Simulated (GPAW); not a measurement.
## Quasiparticle gap of SnTe (Fm-3m) in GPAW

Aim: the G0W0 gap of SnTe (Fm-3m) on PBE, step by step.

Program: GPAW 26.7.0. Level of theory: PBE and many-body steps on it, plane waves. Results are calculated unless marked as measured.

The database entry behind the starting cell differs from later determinations by our own check (about 0.3 % short), so it need not match the best structure at ambient conditions.

## (1) The structure

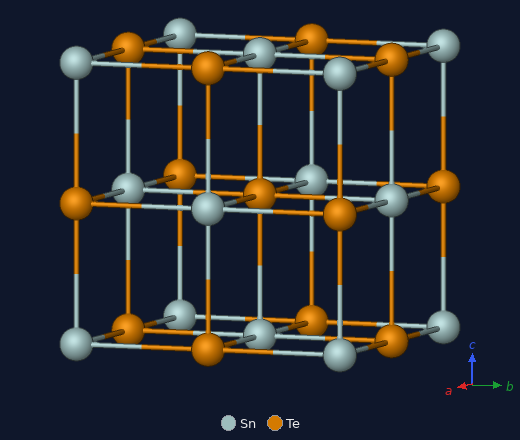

Start, viewed slightly off an axis; tin teal, tellurium orange. This picture shows the conventional cell, with its axes. Some periodic images of atoms are drawn too.

The cell and positions come from the Crystallography Open Database and are kept as given unless a step says otherwise. Spin-orbit coupling is left out unless a step names it.

## (2) Ground state

This step: GPAW 26.7.0; DFT, PBE, plane waves, PAW.

The ground-state density comes first.

run.py reads:

```python
import json
import numpy as np
from gpaw.mpi import world
from ase import Atoms
from gpaw import GPAW, PW, FermiDirac

atoms = Atoms(['Sn', 'Te'],
    cell=[[0.0000000000, 3.1508500000, 3.1508500000],
      [3.1508500000, 0.0000000000, 3.1508500000],
      [3.1508500000, 3.1508500000, 0.0000000000]],
    scaled_positions=[[0.0000000000, 0.0000000000, 0.0000000000],
      [0.5000000000, 0.5000000000, 0.5000000000]],
    pbc=(True, True, True))
calc = GPAW(mode=PW(450),
    xc='PBE',
    kpts={'size': (6, 6, 6), 'gamma': True},
    occupations=FermiDirac(0.001),
    nbands=-7,
    convergence={'density': 1e-6, 'bands': -3},
    maxiter=100,
    txt='gs.txt')
atoms.calc = calc
res = {'energy': atoms.get_potential_energy()}
kpts = calc.get_ibz_k_points()
res['kpts'] = kpts
res['eigenvalues'] = [calc.get_eigenvalues(kpt=k) for k in range(len(kpts))]
res['n_electrons'] = calc.get_number_of_electrons()
calc.write('gs.gpw')

if world.rank == 0:
    with open('result.json', 'w') as f:
        json.dump(res, f, default=lambda x: x.tolist())
```

The run is started by

```console
$ mpirun -n 4 gpaw python run.py
```

Numbers of over 12 decimals in the logs are rounded to 6 here.

Log:

```text
__  _  _
 | _ |_)|_||  |
 |__||  | ||/\| - 26.7.0

Input parameters:
  mode=PW(ecut=450.000000),
  convergence={'density': 1e-06, 'bands': -3},
  kpts=MonkhorstPack(size=(6, 6, 6), gamma=True),
  maxiter=100,
  nbands=-7,
  occupations=Occupations(name='fermi-dirac', width=0.001, fixmagmom=False),
  xc=XC(name='PBE')
  [... matrices ...]
Diagonalizing LCAO Hamiltonian
Converting LCAO to pw mode

                 Te

       Sn

Atoms  # Å, Bohr magnetons
|   | symbol |        x |        y |        z |    initial magnetic moments |
| 0 |     Sn | 0.000000 | 0.000000 | 0.000000 | ( 0.0000,  0.0000,  0.0000) |
| 1 |     Te | 3.150850 | 3.150850 | 3.150850 | ( 0.0000,  0.0000,  0.0000) |

Unit cell  # Å
| periodic |        x |        y |        z |  lengths |    angles |
|      yes | 0.000000 | 3.150850 | 3.150850 | 4.455975 | 60.000000 |
|      yes | 3.150850 | 0.000000 | 3.150850 | 4.455975 | 60.000000 |
|      yes | 3.150850 | 3.150850 | 0.000000 | 4.455975 | 60.000000 |

Number of symmetries: 48
Symmetry operations  # r_c * U_cc + t_c -> r_c
|    | kind |            matrix            |
|  0 |  σ   |  1, 0, 0,  1, 0,-1,  1,-1, 0 |
|  1 |  C2  |  1, 0, 0,  1,-1, 0,  1, 0,-1 |
|  2 |  E   |  1, 0, 0,  0, 1, 0,  0, 0, 1 |
|  3 |  σ   |  1, 0, 0,  0, 0, 1,  0, 1, 0 |
|  4 |  C4  |  1, 0,-1,  1, 0, 0,  1,-1, 0 |
|  5 |  S6  |  1, 0,-1,  1,-1, 0,  1, 0, 0 |
|  6 |  σ   |  1, 0,-1,  0, 1,-1,  0, 0,-1 |
|  7 |  C3  |  1, 0,-1,  0, 0,-1,  0, 1,-1 |
|  8 |  S6  |  1,-1, 0,  1, 0, 0,  1, 0,-1 |
|  9 |  C4  |  1,-1, 0,  1, 0,-1,  1, 0, 0 |
| 10 |  C3  |  1,-1, 0,  0,-1, 1,  0,-1, 0 |
| 11 |  σ   |  1,-1, 0,  0,-1, 0,  0,-1, 1 |
| 12 |  σ   |  0, 1, 0,  1, 0, 0,  0, 0, 1 |
| 13 |  C4  |  0, 1, 0,  0, 1,-1, -1, 1, 0 |
| 14 |  C3  |  0, 1, 0,  0, 0, 1,  1, 0, 0 |
| 15 |  S6  |  0, 1, 0, -1, 1, 0,  0, 1,-1 |
| 16 |  C2  |  0, 1,-1,  1, 0,-1,  0, 0,-1 |
| 17 |  σ   |  0, 1,-1,  0, 1, 0, -1, 1, 0 |
| 18 |  S4  |  0, 1,-1,  0, 0,-1,  1, 0,-1 |
| 19 |  C4  |  0, 1,-1, -1, 1, 0,  0, 1, 0 |
| 20 |  C3  |  0, 0, 1,  1, 0, 0,  0, 1, 0 |
| 21 |  σ   |  0, 0, 1,  0, 1, 0,  1, 0, 0 |
| 22 |  S6  |  0, 0, 1,  0,-1, 1, -1, 0, 1 |
| 23 |  C4  |  0, 0, 1, -1, 0, 1,  0,-1, 1 |
| 24 |  S4  |  0, 0,-1,  1, 0,-1,  0, 1,-1 |
| 25 |  C3  |  0, 0,-1,  0, 1,-1,  1, 0,-1 |
| 26 |  C2  |  0, 0,-1,  0,-1, 0, -1, 0, 0 |
| 27 |  S6  |  0, 0,-1, -1, 0, 0,  0,-1, 0 |
| 28 |  S4  |  0,-1, 1,  1,-1, 0,  0,-1, 0 |
| 29 |  C4  |  0,-1, 1,  0, 0, 1, -1, 0, 1 |
| 30 |  C2  |  0,-1, 1,  0,-1, 0,  1,-1, 0 |
| 31 |  σ   |  0,-1, 1, -1, 0, 1,  0, 0, 1 |
| 32 |  C3  |  0,-1, 0,  1,-1, 0,  0,-1, 1 |
| 33 |  S6  |  0,-1, 0,  0, 0,-1, -1, 0, 0 |
| 34 |  S4  |  0,-1, 0,  0,-1, 1,  1,-1, 0 |
| 35 |  C2  |  0,-1, 0, -1, 0, 0,  0, 0,-1 |
| 36 |  C2  | -1, 1, 0,  0, 1, 0,  0, 1,-1 |
| 37 |  S6  | -1, 1, 0,  0, 1,-1,  0, 1, 0 |
| 38 |  S4  | -1, 1, 0, -1, 0, 1, -1, 0, 0 |
| 39 |  C3  | -1, 1, 0, -1, 0, 0, -1, 0, 1 |
| 40 |  S6  | -1, 0, 1,  0, 0, 1,  0,-1, 1 |
| 41 |  C2  | -1, 0, 1,  0,-1, 1,  0, 0, 1 |
| 42 |  C3  | -1, 0, 1, -1, 1, 0, -1, 0, 0 |
| 43 |  S4  | -1, 0, 1, -1, 0, 0, -1, 1, 0 |
| 44 |  C2  | -1, 0, 0,  0, 0,-1,  0,-1, 0 |
| 45 |  i   | -1, 0, 0,  0,-1, 0,  0, 0,-1 |
| 46 |  σ   | -1, 0, 0, -1, 1, 0, -1, 0, 1 |
| 47 |  C2  | -1, 0, 0, -1, 0, 1, -1, 1, 0 |

BZ-sampling:
  Number of BZ points: 216
  Number of IBZ points: 16

  Monkhorst-Pack size: [6, 6, 6]
  Monkhorst-Pack shift: [0.083333, 0.083333, 0.083333]

K-points  # in reciprocal-cell coordinates
|     |                                coordinates |     weight |
|   0 | (  0.00000000,   0.00000000,   0.00000000) | 0.00462963 |
|   1 | (  0.16666667,   0.16666667,   0.00000000) | 0.02777778 |
|   2 | (  0.16666667,   0.16666667,   0.16666667) | 0.03703704 |
|   3 | (  0.33333333,   0.16666667,   0.16666667) | 0.05555556 |
|   4 | (  0.33333333,   0.33333333,  -0.33333333) | 0.05555556 |
|   5 | (  0.33333333,   0.33333333,   0.00000000) | 0.02777778 |
|   6 | (  0.33333333,   0.33333333,   0.16666667) | 0.11111111 |
|   7 | (  0.33333333,   0.33333333,   0.33333333) | 0.03703704 |
|   8 | (  0.50000000,   0.33333333,  -0.33333333) | 0.11111111 |
|   9 | (  0.50000000,   0.33333333,  -0.16666667) | 0.05555556 |
| ... |                                            |            |
|  15 | (  0.50000000,   0.50000000,   0.50000000) | 0.01851852 |

Plane wave coefficients: 1380
Cutoff: 450.000000 eV

Spin-components: 1 (collinear spins)
Bands:           17
Projectors:      11
Spin-degeneracy: 2
Datatype:        complex128

  Storage: CPU
  Wave functions: 5_931_776 bytes (1_482_944 per core)
  Projectors: 7_676_416 bytes (1_919_104 per core)
  [... matrices ...]
Parallelization:
  kpt:    4
  domain: 1
  band:   1

Density:
  Valence electrons: 20.0
  Components: 1
  Grid points: [24 24 24]
  Charge: 0.0  # |e|

Potential:
  Grid points: [24 24 24]

species:
  Sn:
    name:    Tin
    Z:       50.0
    valence: 14
    core:    36
    charge:  0.0  # [|e|]
    compensation charges:
      type: gauss
      rc: 0.38  # [Å]
      lmax: 2
    cutoffs:
      filter: 2.23  # [Å]
      core: 2.35  # [Å]
    projectors
    | kind |    occ | energy [eV] | rcut [Å] |
    |   5s |  2.000 |     -10.538 |    1.201 |
    |   5p |  2.000 |      -3.696 |    1.270 |
    |   4d | 10.000 |     -25.845 |    1.185 |
    |    s |        |      16.674 |    1.201 |
    |    p |        |      23.515 |    1.270 |
    |    d |        |       1.367 |    1.185 |

    Using partial waves for Sn as LCAO basis

  Te:
    name:    Tellurium
    Z:       52.0
    valence: 6
    core:    46
    charge:  0.0  # [|e|]
    compensation charges:
      type: gauss
      rc: 0.36  # [Å]
      lmax: 2
    cutoffs:
      filter: 2.09  # [Å]
      core: 3.17  # [Å]
    projectors
    | kind |    occ | energy [eV] | rcut [Å] |
    |   5s |  2.000 |     -15.089 |    1.180 |
    |   5p |  4.000 |      -5.955 |    1.196 |
    |    s |        |      12.123 |    1.180 |
    |    p |        |      21.256 |    1.196 |
    |    d |        |       0.000 |    1.238 |

    Using partial waves for Te as LCAO basis

Reference energy: -352801.376741  # eV

eigensolver:
  PPCG
  Converge bands: -3
  niter=2

density mixing:
  MSR1-Mixer
  Pratt-step length: 0.05
  Maximum mixing coefficient: 0.75
  Old densities: 10
  SVD Regularization: 0.005
  Good broyden scale: 1.0
  Trust region scale: 1.0
  Backstep threshold: 4.0
  History deletion threshold: 6.0
  Fourier metric: weight=20.0, sigma=0.015

occupation numbers:
  Fermi-Dirac:
    width: 0.0010  # eV

poisson solver:
  ecut: 3600.000000  # eV

xc functional:
  name: PBE with 2 nearest neighbor stencil

Initialization done in: 1.373 s

convergence criteria:
- Maximum integral of absolute [dens]ity change: 1e-06 electrons / valence electron
- Maximum [total energy] change in last 3 cyles: 0.0005 eV / valence electron
- Maximum integral of absolute [eigenst]ate change: 4e-08 eV^2 / valence electron
maximum number of iterations: 100

SCF iterations
|iter     |     time |      energy | eigst |  dens |
|iter:   1|  |   -7.804533 | +1.93 |       |
|iter:   2|  |   -7.798776 | -0.15 | -1.48 |
|iter:   3|  |   -7.767897 | -1.97 | -1.52 |
|iter:   4|  |   -7.769270 | -3.76 | -2.10 |
|iter:   5|  |   -7.769503c| -4.52 | -2.59 |
|iter:   6|  |   -7.769511c| -6.05 | -3.31 |
|iter:   7|  |   -7.769512c| -7.31 | -4.16 |
|iter:   8|  |   -7.769512c| -7.40c| -4.72 |
|iter:   9|  |   -7.769512c| -7.97c| -5.68 |
|iter:  10|  |   -7.769512c| -8.51c| -6.36c|

Converged in 10 steps
SCF loop duration: 0.920 s (0.092 s/step)
Energy contributions relative to reference atoms: (reference = -352801.376741)
  [... matrices ...]
Energy contributions:
  Kinetic:          15.137101
  Coulomb:         -15.196345
  Zero:              0.183612
  External:          0.000000
  Xc:               -7.893880
  Entropy:          -0.000000
  Spinorbit:         0.000000
  ----------------------------
  Free energy:      -7.769512
  Extrapolated:     -7.769512

dipole moment: (-21.371137, -21.371137, -21.371137)  # |e|*Ang

Fermi level: 6.505
Eigenvalues  # (at kpt = [0.000, 0.000, 0.000])
| band index |      eig [eV] | occ [0-2] |
|          0 |       -15.437 |     2.000 |
|        ... |               |           |
|          2 |       -15.430 |     2.000 |
|          3 |       -15.430 |     2.000 |
|          4 |       -15.430 |     2.000 |
|          5 |        -6.331 |     2.000 |
|          6 |         1.797 |     2.000 |
|          7 |         4.305 |     2.000 |
|          8 |         4.305 |     2.000 |
|          9 |         4.305 |     2.000 |
|         10 |         9.802 |     0.000 |
|         11 |         9.802 |     0.000 |
|         12 |         9.802 |     0.000 |
|         13 |        11.236 |     0.000 |
|         14 |        11.236 |     0.000 |
|         15 |        11.236 |     0.000 |
|         16 |        13.375 |     0.000 |

Gap: 0.105 eV
Transition (v -> c):
  (s=0, k=15, n=9, [0.50, 0.50, 0.50]) -> (s=0, k=15, n=10, [0.50, 0.50, 0.50])
No difference between direct/indirect transitions
# Writing to gs.gpw (mode='')
  [... matrices ...]
```

The job ended after 3.6 s (4 MPI ranks of AMD EPYC 9R45, shared host; peak memory 0.62 GiB; 13 s of CPU time).

Numbers from this step:

```
total energy               : -7.770 eV
gap                        : 0.1055 eV
k of the valence top       : 0.5, 0.5, 0.5
k of the conduction bottom : 0.5, 0.5, 0.5
least direct gap           : 0.1055 eV
```

The gap is direct, at (0.500, 0.500, 0.500).

## (3) Bands along the symmetry lines

Levels along a band path, at the cheap level, show where the edges lie and whether the meshes to come will hold them.

run.py reads:

```python
import json
import numpy as np
from gpaw.mpi import world
from gpaw import GPAW

path = [[0.000000, 0.000000, 0.000000],
    [0.062500, 0.000000, 0.062500],
    [0.125000, 0.000000, 0.125000],
    [0.187500, 0.000000, 0.187500],
    [0.250000, 0.000000, 0.250000],
    [0.312500, 0.000000, 0.312500],
    [0.375000, 0.000000, 0.375000],
    [0.437500, 0.000000, 0.437500],
    [0.500000, 0.000000, 0.500000],
    [0.515625, 0.031250, 0.515625],
    [0.531250, 0.062500, 0.531250],
    [0.546875, 0.093750, 0.546875],
    [0.562500, 0.125000, 0.562500],
    [0.578125, 0.156250, 0.578125],
    [0.593750, 0.187500, 0.593750],
    [0.609375, 0.218750, 0.609375],
    [0.625000, 0.250000, 0.625000],
    [0.375000, 0.375000, 0.750000],
    [0.328125, 0.328125, 0.656250],
    [0.281250, 0.281250, 0.562500],
    [0.234375, 0.234375, 0.468750],
    [0.187500, 0.187500, 0.375000],
    [0.140625, 0.140625, 0.281250],
    [0.093750, 0.093750, 0.187500],
    [0.046875, 0.046875, 0.093750],
    [0.000000, 0.000000, 0.000000],
    [0.062500, 0.062500, 0.062500],
    [0.125000, 0.125000, 0.125000],
    [0.187500, 0.187500, 0.187500],
    [0.250000, 0.250000, 0.250000],
    [0.312500, 0.312500, 0.312500],
    [0.375000, 0.375000, 0.375000],
    [0.437500, 0.437500, 0.437500],
    [0.500000, 0.500000, 0.500000],
    [0.500000, 0.468750, 0.531250],
    [0.500000, 0.437500, 0.562500],
    [0.500000, 0.406250, 0.593750],
    [0.500000, 0.375000, 0.625000],
    [0.500000, 0.343750, 0.656250],
    [0.500000, 0.312500, 0.687500],
    [0.500000, 0.281250, 0.718750],
    [0.500000, 0.250000, 0.750000],
    [0.500000, 0.218750, 0.718750],
    [0.500000, 0.187500, 0.687500],
    [0.500000, 0.156250, 0.656250],
    [0.500000, 0.125000, 0.625000],
    [0.500000, 0.093750, 0.593750],
    [0.500000, 0.062500, 0.562500],
    [0.500000, 0.031250, 0.531250],
    [0.500000, 0.000000, 0.500000]]
calc = GPAW('gs.gpw').fixed_density(kpts=path,
    symmetry='off',
    nbands=20,
    convergence={'bands': 16},
    txt='bands.txt')
res = {}
kpts = calc.get_ibz_k_points()
res['kpts'] = kpts
res['eigenvalues'] = [calc.get_eigenvalues(kpt=k) for k in range(len(kpts))]
res['n_electrons'] = calc.get_number_of_electrons()

if world.rank == 0:
    with open('result.json', 'w') as f:
        json.dump(res, f, default=lambda x: x.tolist())
```

The run is started by

```console
$ mpirun -n 4 gpaw python run.py
```

Log:

```text
Diagonalizing LCAO Hamiltonian
Converting LCAO to pw mode
convergence criteria:
- Maximum integral of absolute [eigenst]ate change: 4e-08 eV^2 / valence electron
maximum number of iterations: 100

SCF iterations
|iter     |     time |      energy | eigst |  dens |
|iter:   1|  |             | +2.35 |       |
|iter:   2|  |             | +0.14 |       |
|iter:   3|  |             | -1.14 |       |
[...]
|iter:   7|  |             | -5.74 |       |
|iter:   8|  |             | -6.84 |       |
|iter:   9|  |             | -7.63c|       |
SCF steps: 9
  __  _  _
 | _ |_)|_||  |
 |__||  | ||/\| - 26.7.0

Input parameters:
  mode=PW(ecut=450.000000),
  convergence={'bands': 16},
  gpts=array([24, 24, 24]),
  kpts=KPoints(kpts=array([[0.      , 0.      , 0.      ],
         [0.0625  , 0.      , 0.0625  ],
         [0.125   , 0.      , 0.125   ],
         [0.1875  , 0.      , 0.1875  ],
[...]
[0.515625, 0.03125 , 0.515625],
[...]
[0.546875, 0.09375 , 0.546875],
[...]
[0.578125, 0.15625 , 0.578125],
[...]
[0.609375, 0.21875 , 0.609375],
[...]
[0.328125, 0.328125, 0.65625 ],
[...]
[0.234375, 0.234375, 0.46875 ],
[...]
[0.140625, 0.140625, 0.28125 ],
[...]
[0.046875, 0.046875, 0.09375 ],
[...]
[0.5     , 0.0625  , 0.5625  ],
         [0.5     , 0.03125 , 0.53125 ],
         [0.5     , 0.      , 0.5     ]])),
  maxiter=100,
  nbands=20,
  occupations=Occupations(name='fermi-dirac', width=0.001, fixmagmom=False),
  parallel={},
  symmetry=Symmetry(point_group=False, time_reversal=False),
  xc=XC(name='PBE')
  [... matrices ...]
timing:  # [seconds]
  Total: 0.023  # ━━━━━━━━━━━━━━━━━━━━━━━━━━━━━━━━━━━━━━━━━━━━━━━━━━━━━━━━━━━
```

Run time: 4.6 s. Hardware: 4 MPI ranks; peak memory 0.74 GiB; 18 s of CPU time.

Numbers from this step:

```
gap                        : 0.1055 eV
k of the valence top       : 0.5, 0.5, 0.5
k of the conduction bottom : 0.5, 0.5, 0.5
least direct gap           : 0.1055 eV
```

The gap is 0.105 eV, as in the run before at this level.

The electronic bands at the labelled points (eV, zero at the top of the highest filled band):

```
    point  band 7  band 8  band 9  band 10  band 11  band 12  band 13  band 14
        Γ   -4.67   -2.16   -2.16    -2.16     3.33     3.33     3.33     4.77
        X   -6.47   -5.59   -3.76    -3.76     2.17     4.91     4.91     6.37
        U   -7.42   -5.19   -3.26    -2.72     3.01     3.08     4.19     5.55
jump to K   -7.42   -5.19   -3.26    -2.72     3.01     3.08     4.19     5.55
        Γ   -4.67   -2.16   -2.16    -2.16     3.33     3.33     3.33     4.77
        L   -8.33   -1.82   -1.82     0.00     0.11     0.35     0.35     7.77
        W   -7.37   -4.84   -4.84    -0.83     0.83     4.62     4.62     6.06
        X   -6.47   -5.59   -3.76    -3.76     2.17     4.91     4.91     6.37
```

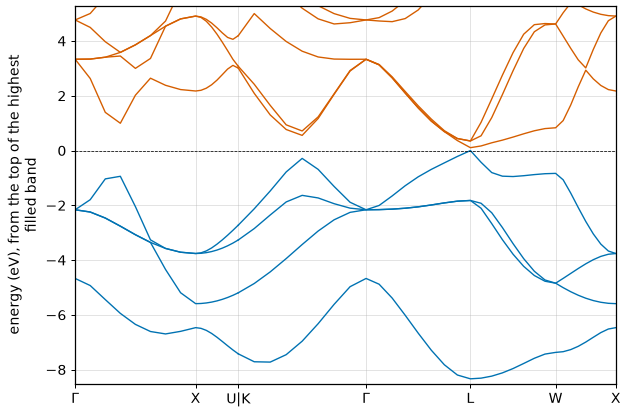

Electronic bands along the path; lines of filled and empty bands in two colours.

## (4) Empty states on the mesh, 4×4×4 mesh, 270 bands

The sums over transitions need many empty states on a uniform mesh; this step solves for them.

run.py reads:

```python
import json
import numpy as np
from gpaw.mpi import world
from gpaw import GPAW

calc = GPAW('gs.gpw').fixed_density(kpts={'size': (4, 4, 4), 'gamma': True},
    parallel={'domain': 1, 'band': 1},
    txt='nscf.txt')
calc.diagonalize_full_hamiltonian(nbands=270)
calc.write('full.gpw', mode='all')
res = {}
kpts = calc.get_ibz_k_points()
res['kpts'] = kpts
res['eigenvalues'] = [calc.get_eigenvalues(kpt=k) for k in range(len(kpts))]
res['n_electrons'] = calc.get_number_of_electrons()

if world.rank == 0:
    with open('result.json', 'w') as f:
        json.dump(res, f, default=lambda x: x.tolist())
```

The run is started by

```console
$ mpirun -n 4 gpaw python run.py
```

Log:

```text
Diagonalizing LCAO Hamiltonian
Converting LCAO to pw mode
convergence criteria:
- Maximum integral of absolute [eigenst]ate change: 4e-08 eV^2 / valence electron
maximum number of iterations: 100

SCF iterations
|iter     |     time |      energy | eigst |  dens |
|iter:   1|  |             | +1.71 |       |
|iter:   2|  |             | -0.27 |       |
|iter:   3|  |             | -1.92 |       |
|iter:   4|  |             | -3.38 |       |
|iter:   5|  |             | -4.79 |       |
|iter:   6|  |             | -5.96 |       |
|iter:   7|  |             | -6.97 |       |
|iter:   8|  |             | -7.54c|       |
SCF steps: 8
  __  _  _
 | _ |_)|_||  |
 |__||  | ||/\| - 26.7.0

Input parameters:
  mode=PW(ecut=450.000000),
  convergence={'density': 1e-06, 'bands': -3},
  gpts=array([24, 24, 24]),
  kpts=MonkhorstPack(size=(4, 4, 4), gamma=True),
  maxiter=100,
  nbands=17,
  occupations=Occupations(name='fermi-dirac', width=0.001, fixmagmom=False),
  parallel={'domain': 1, 'band': 1},
  xc=XC(name='PBE')
Matrix size: 1363x1363
# Writing to full.gpw (mode='all')
  [... matrices ...]

timing:  # [seconds]
  Total: 2.131  # ━━━━━━━━━━━━━━━━━━━━━━━━━━━━━━━━━━━━━━━━━━━━━━━━━━━━━━━━━━━
```

It took 5.2 s on 4 MPI ranks; peak memory 1.1 GiB.

This step gave:

```yaml
gap: 0.1055 eV
k_of_the_valence_top: 0.5, 0.5, 0.5
k_of_the_conduction_bottom: 0.5, 0.5, 0.5
least_direct_gap: 0.1055 eV
k_points_computed: 8
lowest_point_of_the_top_converged_band_above_the_valence_top: 132.7945 eV
```

On this mesh the gap is 0.105 eV.

[end of part 1 of 2]

[Paths, hosts, dates, memory and timing lines, banners, echoed tables and standing remarks are left out of the program output.]

[Logs are printed without paths, hosts, clocks, repeated set-up lines and the standing remarks that a program may print on its own settings, such as how far it seeks lower states.]

[Runs of the session that timed out or met a known fault of the program may be left out.]

[Hosts, paths, dates, database ids (printed as entryN), source tags and the programs' standing remarks are cut or masked in the printed files.]
